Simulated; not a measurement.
# Ag on the Si site in SiC: how the atoms around it move

Ag on the Si site in SiC, a crystal with space group P6₃mc: neutral, in a supercell of 108 atoms whose total spin moment was set to 1 μB. The atoms were relaxed with r²SCAN.

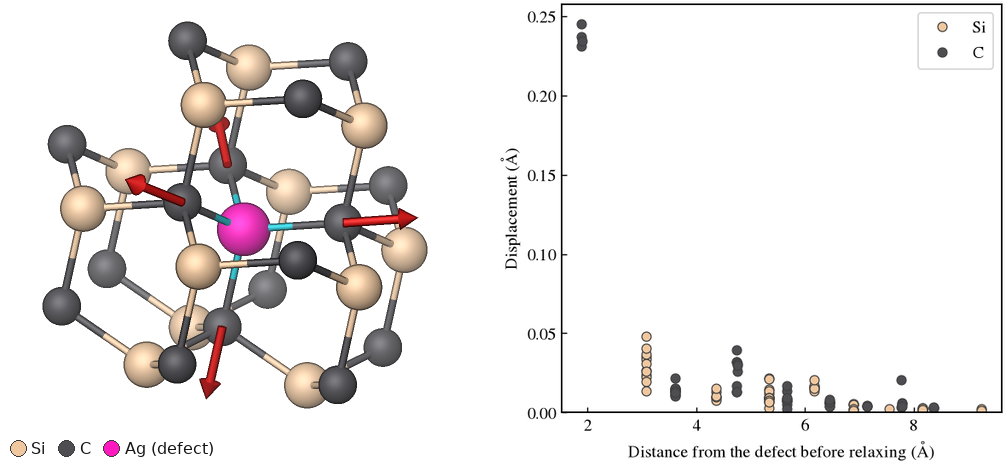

Left: the surroundings of the defect before relaxing, with arrows 6 times as long as the displacements. Right: how far each other atom moves.

The nearest neighbours of the Ag atom are four C. Their distance from it grows from 1.89 to 2.12 Å on average. The largest displacement of another atom is 0.25 Å; beyond 4.6 Å, half the shortest distance between a defect and its periodic image, no atom moves by more than 0.04 Å.

The run (relaxation of atoms, r2SCAN, spin-polarised, Si53AgC54, 108 atoms, k-mesh 1×1×1, cutoff 500 eV) took 3.9 min on 8 threads of Arm Neoverse V2, shared host.
